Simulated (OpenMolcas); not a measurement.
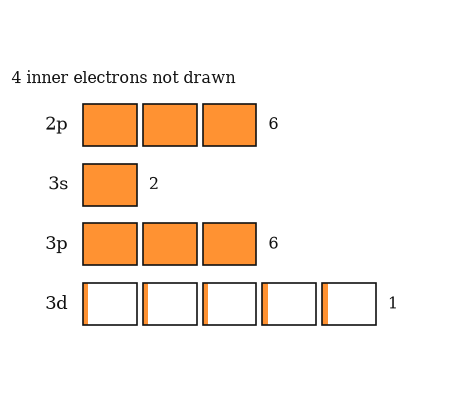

**Figure 1.** The outer shells of the leading configuration of the lowest level: a box for each of the 2l + 1 orbitals, shaded by the share of the shell that is filled, with the electron count at the right.

# Multiconfigurational calculation for Ti³⁺

System: Ti³⁺, among 6 point charges of −1 e at 1.73 Å, octahedron (Oh), whose field is part of the energies.
Method: state-averaged CASSCF, active space 1 electron in the shell 3d, basis ANO-RCC-VDZP, DKH2 scalar Hamiltonian, spin-orbit coupling by RASSI with atomic mean-field integrals (OpenMolcas).

**Input**
```
&GATEWAY
Coord
1

Ti 0.0 0.0 0.0
Basis=ANO-RCC-VDZP
Group=XYZ
NoMove
AngMom=0.0 0.0 0.0
AMFI
XField
3 Angstrom 0
1.730000 0.000000 0.000000 -1.000000
0.000000 1.730000 0.000000 -1.000000
0.000000 0.000000 1.730000 -1.000000
&SEWARD
&RASSCF
FileOrb=start.orb
Symmetry=1
Spin=2
nActEl=1 0 0
Inactive=3 6
Ras2=5 0
CIRoot=5 5 1
SDav=5
CIMx=300
Iter=120 100
PrWF=0.3
OrbListing=Nothing
MaxOrb=0
>>> COPY $Project.JobIph JOB001
&RASSI
NrOfJobIphs=1 5
1 2 3 4 5
IphNames
JOB001
EJob
SpinOrbit
DIPRint=1.0
SOCoupling=1000.0
Subsets=2
Property=9
'ANGMOM' 1 'ANGMOM' 2 'ANGMOM' 3 'MLTPL  1' 1 'MLTPL  1' 2 'MLTPL  1' 3
'AMFI' 1 'AMFI' 2 'AMFI' 3
SOProperty=3
'ANGMOM' 1 'ANGMOM' 2 'ANGMOM' 3
```

The file start.orb holds starting orbitals from an earlier step. A driver script formed the levels outside the program, from RASSI's spin-orbit matrix and the active-space energies, averaged over the components of each term or state.

Hardware: 1 thread of Arm Neoverse V1, 24 GiB of memory available, shared host.

Run as:
```bash
OMP_NUM_THREADS=1 MOLCAS_MEM=1689 MOLCAS_PROJECT=a pymolcas a.inp > a.log  # once for each step of the input, in one work folder
```

**Log (extracts)**
```
--- SEWARD ---
Basis set label: TI.ANO-RCC...5S4P2D1F.

      Electronic valence basis set:
      ------------------
      Associated Effective Charge  22.000000 au
      Associated Actual Charge     22.000000 au
      Nuclear Model: Point charge

      Shell  nPrim  nBasis  Cartesian Spherical Contaminant
         s      21       5        X
         p      15       4        X
         d      10       2                 X
         f       6       1                 X
                  Relativistic Douglas-Kroll-Hess integrals:
                    - DKH order of Hamiltonian: 2
                    - DKH order of Properties : 0
                  Atomic mean-field integrals
--- RASSCF ---
Wave function specifications:
      -----------------------------

      Number of closed shell electrons          18
      Number of electrons in active shells       1
      Max number of holes in RAS1 space          0
      Max nr of electrons in RAS3 space          0
      Number of inactive orbitals                9
      Number of active orbitals                  5
      Number of secondary orbitals              20
      Spin quantum number                      0.5
      State symmetry                             1
Orbital specifications:
      -----------------------

      Symmetry species                           1   2
                                                ag  au
      Frozen orbitals                            0   0
      Inactive orbitals                          3   6
      Active orbitals                            5   0
      RAS1 orbitals                              0   0
      RAS2 orbitals                              5   0
      RAS3 orbitals                              0   0
      Secondary orbitals                         7  13
      Deleted orbitals                           0   0
      Number of basis functions                 15  19
      Number of CSFs                             5
      Number of root(s) required                 5
      Iter CI   SX   CI       RASSCF       Energy    max ROT     max BLB   max BLB  Level Ln srch  Step   QN
          iter iter root      energy       change     param      element    value   shift minimum  type update
 Nr of preliminary CI iterations:   1
        1   1    5    0  -856.51854921    0.00E+00  -1.87E-01*   4  10 2 -2.36E-01*  0.45   0.00    SX    NO
        2   1    5    0  -856.58769433   -6.91E-02* -3.45E-02    6  12 2  4.14E-02*  0.55   0.00    SX    NO
        3   1    5    0  -856.58969750   -2.00E-03*  1.26E-02    6  12 2  8.49E-03*  0.55   0.00    SX    NO
        4   1    5    0  -856.58990509   -2.08E-04* -3.96E-03    6  12 2  3.08E-03*  0.56   0.00    SX    NO
        5   1    4    0  -856.58992913   -2.40E-05*  2.06E-03    6  12 2  1.01E-03*  0.56   1.52    LS   YES
        6   1    4    0  -856.58993236   -3.23E-06*  2.04E-04    4   7 2 -2.09E-04*  0.56   1.01    QN   YES
        7   1    4    0  -856.58993244   -7.72E-08*  8.32E-05    6   9 2 -7.16E-05   0.56   1.45    QN   YES
        8   1    3    0  -856.58993245   -8.51E-09  -9.22E-07    3  10 1 -2.10E-06   0.56   1.00    QN   YES
      Convergence after  8 iterations
        9   1    3    0  -856.58993245   -4.09E-12  -9.22E-07    3  10 1 -4.92E-07   0.56   1.00    QN   YES
      Natural orbitals and occupation numbers for root  1
      sym 1:   0.000000   1.000000  -0.000000  -0.000000   0.000000
      Natural orbitals and occupation numbers for root  2
      sym 1:  -0.000000   0.000000  -0.000000   1.000000   0.000000
      Natural orbitals and occupation numbers for root  3
      sym 1:   1.000000   0.000000   0.000000   0.000000   0.000000
::    RASSCF root number  1 Total energy:   -856.60337875
::    RASSCF root number  2 Total energy:   -856.60337875
::    RASSCF root number  3 Total energy:   -856.60337875
::    RASSCF root number  4 Total energy:   -856.56976298
::    RASSCF root number  5 Total energy:   -856.56976298
--- RASSI ---
SPIN-FREE ENERGIES:
  (Shifted by EMIN (a.u.) =       -856.6033787534)

 SF State       Relative EMIN(au)   Rel lowest level(eV)    D:o, cm**(-1)      L_eff

     1             0.0000000000        0.0000000000              0.0000         2.0
     2             0.0000000000        0.0000000000              0.0000         2.0
     3             0.0000000000        0.0000000000              0.0000         2.0
     4             0.0336157692        0.9147316784           7377.8085         2.0
     5             0.0336157692        0.9147316784           7377.8085         2.0
     Dipole printing threshold changed to   1.00000000E+00
Eigenvalues of complex Hamiltonian:
   -----------------------------------
  (Shifted by EMIN (a.u.) =       -856.6033787534)

 SO State       Relative EMIN(au)   Rel lowest level(eV)    D:o, cm**(-1)     J-value

     1            -0.0003471347        0.0000000000              0.0000         1.0
     2            -0.0003471347        0.0000000000              0.0000         1.0
     3            -0.0003471347        0.0000000000              0.0000         1.9
     4            -0.0003471347        0.0000000000              0.0000         1.9
     5             0.0006532401        0.0272215848            219.5569         2.0
     6             0.0006532401        0.0272215848            219.5569         2.0
     7             0.0336362839        0.9247359294           7458.4983         1.2
     8             0.0336362839        0.9247359294           7458.4983         1.2
     9             0.0336362839        0.9247359294           7458.4983         2.1
    10             0.0336362839        0.9247359294           7458.4983         2.1
Weights of the five most important spin-orbit-free states for each spin-orbit state.

 SO State  Total energy (au)           Spin-free states, spin, and weights
 -------------------------------------------------------------------------------------------------------
    1        -0.000347       3 0.5  0.6659    1 0.5  0.1671    2 0.5  0.1664    5 0.5  0.0006    4 0.5  0.0000
    2        -0.000347       3 0.5  0.6659    1 0.5  0.1671    2 0.5  0.1664    5 0.5  0.0006    4 0.5  0.0000
    3        -0.000347       2 0.5  0.4999    1 0.5  0.4991    4 0.5  0.0006    3 0.5  0.0004    5 0.5  0.0000
    4        -0.000347       2 0.5  0.4999    1 0.5  0.4991    4 0.5  0.0006    3 0.5  0.0004    5 0.5  0.0000
    5         0.000653       3 0.5  0.3333    1 0.5  0.3333    2 0.5  0.3333    4 0.5  0.0000    5 0.5  0.0000
    6         0.000653       3 0.5  0.3333    1 0.5  0.3333    2 0.5  0.3333    4 0.5  0.0000    5 0.5  0.0000
    7         0.033636       5 0.5  0.9994    3 0.5  0.0004    1 0.5  0.0001    2 0.5  0.0001    4 0.5  0.0000
    8         0.033636       5 0.5  0.9994    3 0.5  0.0004    1 0.5  0.0001    2 0.5  0.0001    4 0.5  0.0000
    9         0.033636       4 0.5  0.9994    2 0.5  0.0003    1 0.5  0.0003    3 0.5  0.0000    5 0.5  0.0000
   10         0.033636       4 0.5  0.9994    2 0.5  0.0003    1 0.5  0.0003    3 0.5  0.0000    5 0.5  0.0000
 -------------------------------------------------------------------------------------------------------
```

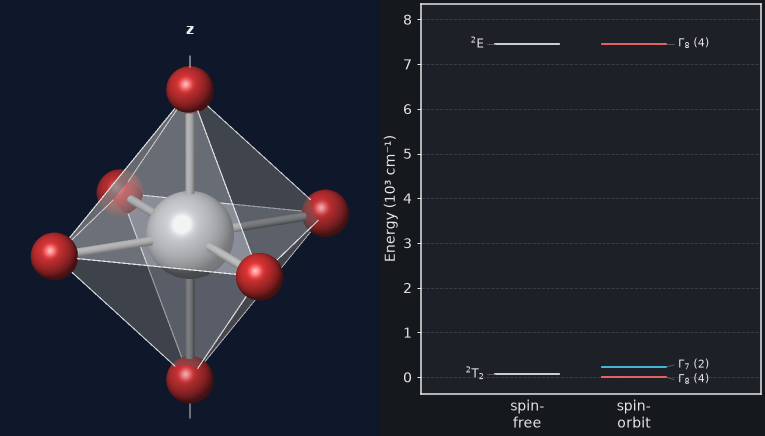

**Figure 2.** Ti³⁺ (3d) among 6 point charges of −1 e at 1.73 Å, arranged as: octahedron (Oh), with its levels. Labels give the representation in O, Td, D4 or D3 as the site allows (double group for half-integer spin) where it could be assigned and, in brackets, the degeneracy; spin-free states, where drawn, share the zero of the spin-orbit levels. The ground level is Γ₈, 4-fold degenerate, 100 % from states of spin multiplicity 2. The next level lies at 220 cm⁻¹ (Γ₇). The lowest spin-free state is ²T₂, from the free-ion D term; of the same spin there follows at 7,380 cm⁻¹ (²E) above it. A ligand-field fit to the spin-free states gives |10Dq| = 7,380 cm⁻¹.

**Key numbers**

```
                                 quantity               value
                                  outcome           converged
      energy of the lowest spin-free term  −856.60338 hartree
    energy of the lowest spin-orbit level  −856.60373 hartree
largest spread among components of a term            0.0 cm⁻¹
                                wall time               1.6 s
```

**Notes**

Caveats: point charges lack covalency, field too small at true ligand charges.
